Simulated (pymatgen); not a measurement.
# Site occupancy in a powder pattern: Sr for Ca in CaMg₂

CaMg₂, trigonal, space group R3̄m (No. 166), a = 6.207 Å and c = 15.222 Å (computed by DFT). Kinematic patterns for neutrons of 2.0775 Å, with 50 % of the Ca atoms replaced at random by Sr. Each pattern is scaled to its strongest line.

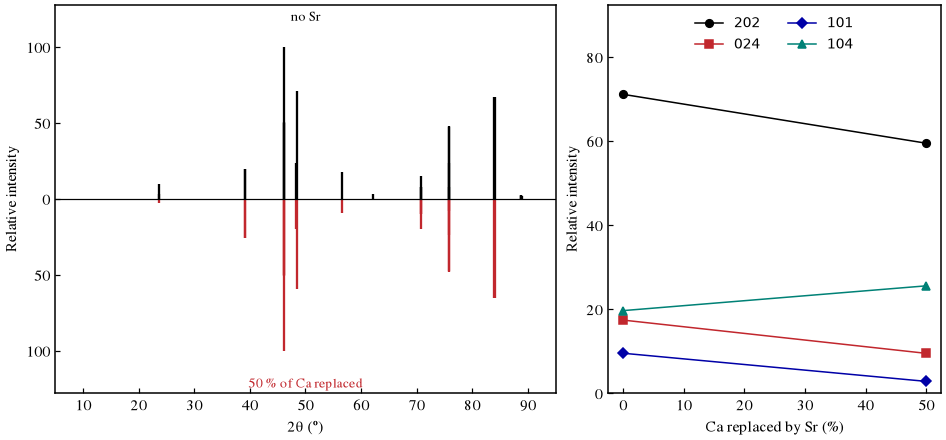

(202) at 48.39° changes most, from 71 % of the strongest line to 60 %. For neutrons Ca has a scattering length of 4.7 fm and Sr one of 7.0 fm, so the site's average goes to 5.9 fm. The cell was kept fixed, so the lines stay where they are; in a real solid solution the lattice constants would change too and shift them. The run says nothing on whether this crystal structure is the stable one.

Wall times of the underlying runs (pymatgen, neutron powder pattern, CaMg2): 2 runs, 0.7 s each, on 1 thread of AMD EPYC 9R45 (Zen 5), shared host.
